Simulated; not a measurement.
# Relaxation around Al on the As site in AlAs

Al on the As site in AlAs, a crystal with space group F4̄3m: neutral, in a supercell of 54 atoms. The atoms were relaxed with PBE.

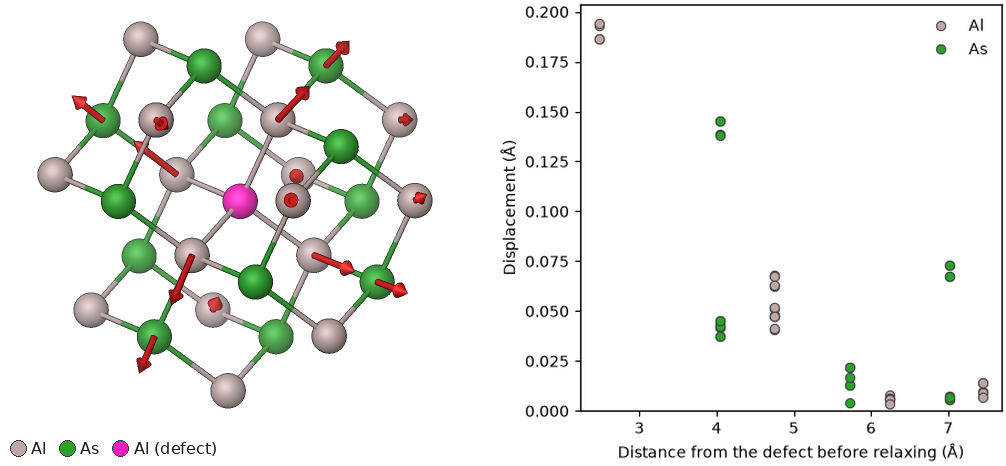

Left: the surroundings of the defect before relaxing, with arrows 8 times as long as the displacements. Right: how far each other atom moves.

The nearest neighbours of the Al atom are four Al. Their distance from it grows from 2.48 to 2.55 Å on average. Most of their motion is sideways. The largest displacement of another atom is 0.19 Å; beyond 6.1 Å, half the shortest distance between a defect and its periodic image, no atom moves by more than 0.08 Å.

Run time: 2.9 min on 4 threads of Arm Neoverse V1, shared host (relaxation of atoms, PBE, Al14As13, 54 atoms, k-mesh 1×1×1, cutoff 420 eV).
